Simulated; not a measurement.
**Mo2N: 7 runs along one coordinate**

System: Mo2N (6 atoms in the cell).
Method: DFT PBEsol, scalar-relativistic, plane waves, PAW, no spin polarisation.

The 7 runs differ only in the geometry, by a shift of atoms along one path in a fixed cell. The shift s is measured from run 4: Mo4 moves along the Cartesian direction (1.00, 0.00, 0.00), and Mo1, Mo2 and Mo3 with it in fixed proportion. The structure derives from a Materials Project entry.

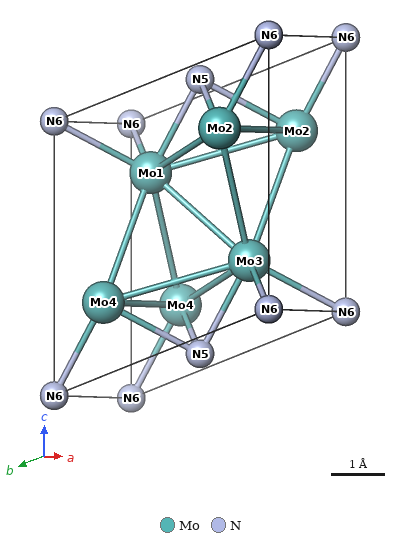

Figure 1. The structure of run 4 (ball-and-stick view of the cell of the calculation, seen at an oblique angle; atoms are numbered from 1 in the order of the input). An atom can appear more than once, as a periodic image.

**Input of run 4**
```yaml
crystal:
  lattice:
    - [-1.4370541393, 2.4890507825, 0.0]
    - [-4.3111624178, -2.4890507825, 0.0]
    - [1.4370541393, 0.8296835942, 4.9251273269]
  atoms:
    - { symbol: Mo, position: [0.4782541203, 0.7215045044, 0.7297511166] }
    - { symbol: Mo, position: [-0.0217458797, 0.2215045044, 0.7297511166] }
    - { symbol: Mo, position: [0.5217458797, 0.2784954956, 0.2702488834] }
    - { symbol: Mo, position: [0.0217458797, 0.7784954956, 0.2702488834] }
    - { symbol: "N", position: [0.5, 0.5, 0.0] }
    - { symbol: "N", position: [0.0, 0.0, 0.0] }
basis:
  ecutwfc: 420
kpoints:
  mp_grid: { grid: [16, 10, 10] }
hamiltonian:
  xc: pbesol
scf:
  occupations: { method: gaussian, width: 0.15 }
output:
  forces: true
  stress: true
  eigenvalues: true
```

Command:
```bash
dft run input.yaml --threads 2 --pin off --max-ram 5120MiB --backend cpu --events-out ev --progress --plain --runs-dir out
```

Run 2 differs from it as follows:
```diff
-    - { symbol: Mo, position: [0.4782541203, 0.7215045044, 0.7297511166] }
-    - { symbol: Mo, position: [-0.0217458797, 0.2215045044, 0.7297511166] }
-    - { symbol: Mo, position: [0.5217458797, 0.2784954956, 0.2702488834] }
-    - { symbol: Mo, position: [0.0217458797, 0.7784954956, 0.2702488834] }
+    - { symbol: Mo, position: [0.4695557685, 0.7128039972, 0.7297446366] }
+    - { symbol: Mo, position: [-0.0304442315, 0.2128039972, 0.7297446366] }
+    - { symbol: Mo, position: [0.5304442315, 0.2871960028, 0.2702553634] }
+    - { symbol: Mo, position: [0.0304442315, 0.7871960028, 0.2702553634] }
```

**Results, with one run withheld**

```tsv
run	shift s of Mo4 (Å)	free energy per atom, from the lowest run given (meV)	pressure (GPa)	force along the path (eV/Å)
1	−0.0750	72.94	5.39	6.059
2	−0.0500	?	?	?
3	−0.0250	29.58	3.06	4.355
4	0.0000	13.15	2.15	3.542
5	0.0250	0.00	1.40	2.777
6	0.2250	0.07	1.41	−2.779
7	0.2750	29.63	3.07	−4.347
```

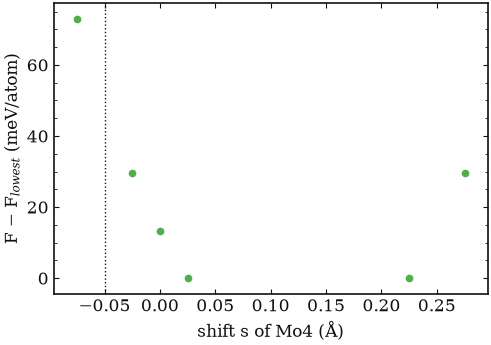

Figure 2. Free energy per atom of the runs given; the dotted line marks run 2.

Estimate the energy of run 2 from the others.

A cubic polynomial in the coordinate, fitted to the 6 runs given, misses them by at most 0.35 meV per atom. With x = s − 0.0708, it reads F = −17.192 − 255.81 x + 2435.4 x² − 299.2 x³ (meV per atom). At run 2 it gives 49.78 meV per atom, and the run itself gives 49.48. The slope of the fit gives a force −dF/ds of 5.144 eV/Å along the path (summed over the atoms that move), and the printed forces give 5.201 eV/Å. The fit has its minimum at s = 0.1238 Å.

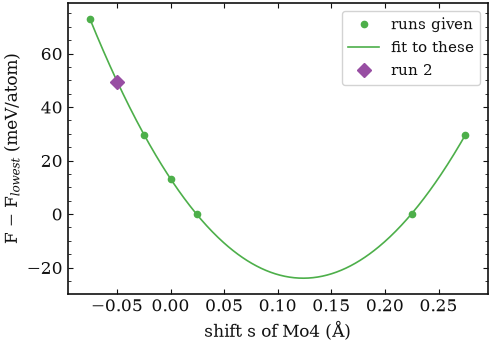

Figure 3. The fit and the withheld run.

**Output, shortened to warnings, some set-up lines, iterations and results (run 2)**
```
Basis set: ecut = 420 eV, 1377 PW (Γ), exchange–correlation on 40×72×72 points (8 copies of the dense FFT grid, shifted against one another)
Symmetry: 4 space group operations
k-points: 804 of 1600
Initial density: superposition of atomic densities (neutral atoms: chi_scale 0, normalization atom), corrected by the library's trained network
[...]
SCF iter   1: F=—  HF=-20348.718813 eV  |F-HF|=—  |Δ(HF+E_count)|=         —  Δρ=2.16e-2  dr2=3.93e-1  ethr=1.77e-3  ⟨swp⟩=5.0  Hψ=116372  notcnv=0
SCF iter   2: F=—  HF=-20348.659349 eV  |F-HF|=—  |Δ(HF+E_count)|=   5.95e-2  Δρ=8.24e-3  dr2=6.62e-2  ethr=5.95e-4  ⟨swp⟩=1.1  Hψ=38669  notcnv=0  defer=9
SCF iter   3: F=—  HF=-20348.648441 eV  |F-HF|=—  |Δ(HF+E_count)|=   1.09e-2  Δρ=1.96e-3  dr2=4.32e-3  ethr=1.00e-4  ⟨swp⟩=2.0  Hψ=42473  notcnv=0  defer=9
SCF iter   4: F=—  HF=-20348.647416 eV  |F-HF|=—  |Δ(HF+E_count)|=   1.03e-3  Δρ=3.38e-4  dr2=8.60e-5  ethr=6.55e-6  ⟨swp⟩=2.0  Hψ=42222  notcnv=0  defer=9
SCF iter   5: F=—  HF=-20348.647430 eV  |F-HF|=—  |Δ(HF+E_count)|=   1.43e-5  Δρ=7.15e-5  dr2=7.34e-6  ethr=1.30e-7  ⟨swp⟩=2.0  Hψ=43529  notcnv=0  defer=63
SCF iter   6: F=—  HF=-20348.647429 eV  |F-HF|=—  |Δ(HF+E_count)|=   1.33e-6  Δρ=1.36e-5  dr2=1.18e-7  ethr=1.11e-8  ⟨swp⟩=2.0  Hψ=43374  notcnv=0  defer=78
SCF iter   7: F=-20348.647429 eV  HF=-20348.647429 eV  |F-HF|=1.13e-9  |Δ(HF+E_count)|=   1.66e-8  Δρ=2.46e-6  dr2=3.00e-9  ethr=1.52e-10  ⟨swp⟩=8.4  Hψ=123567  notcnv=0
SCF 1 converged in 7 iterations: F = -20348.647429 eV  dr2 = 3.00e-9
SCF converged after 7 iterations
Free energy (F): -20348.647429 eV
Harris-Foulkes:  -20348.647429 eV  (|F-HF|=1.13e-9)
Internal energy: -20348.606813 eV  (E = F + TS)
E sigma→0 (E₀):  -20348.627121 eV
Entropy (-TS):   -0.040616 eV (-6.769 meV/atom)
Fermi energy:    21.218335 eV
--- Per-component energies (eV) ---
  E_band       = -129.677202
  E_kinetic    = 2034.759905
  E_local      = -3316.662859  (includes V_loc(G=0)·N_el)
  E_nonlocal   = 669.418216
  E_hartree    = 1085.799763
  E_xc         = -851.848227
  E_vxc        = -1070.263584  (∫ρ·V_xc dr)
  E_paw        = -12820.120193  (= ΣΔE_a)
  E_vpaw       = -618.528443  (= ΣTr[D̂ρ^β])
  E_aug_tail   = 0.000346  (compensation charges beyond the density's cutoff)
  E_ewald      = -7150.847159
  E_core_change = 0.893395  (= ΣΔE_core)
  E_smearing   = -0.040616  (= −TS)
  E_closure    = -0.000000  (closes the sum)
  Σ components = -20348.647429   (vs F -20348.647429, Δ=0.00e0)
--- Forces (eV/Å), atoms counted from 1 ---
  atom   1  Mo    -1.30033881     0.03811844    -0.25461821
  atom   2  Mo    -1.30033881     0.03811844    -0.25461821
  atom   3  Mo     1.30033881    -0.03811844     0.25461821
  atom   4  Mo     1.30033881    -0.03811844     0.25461821
  atom   5  N     -0.00000000     0.00000000     0.00000000
  atom   6  N      0.00000000     0.00000000     0.00000000
  max |Σ_I F_I| component: 1.39e-17 eV/Å
--- Stress (GPa, compression-positive) ---
        2.923064       8.108801       7.552989
        8.108801       5.489353       0.319511
        7.552989       0.319511       4.008796
  P = ⅓ Tr σ = 4.1404 GPa (41.404 kbar)
```

Time and hardware: 7 timed runs behind this (PBEsol single point; inputs of 6 atoms) took 23 to 24 s of wall time each (median 24 s), on 2 threads of Intel Xeon 6975P-C (Granite Rapids). The hosts were shared, so the times are rough. The program was a development build.
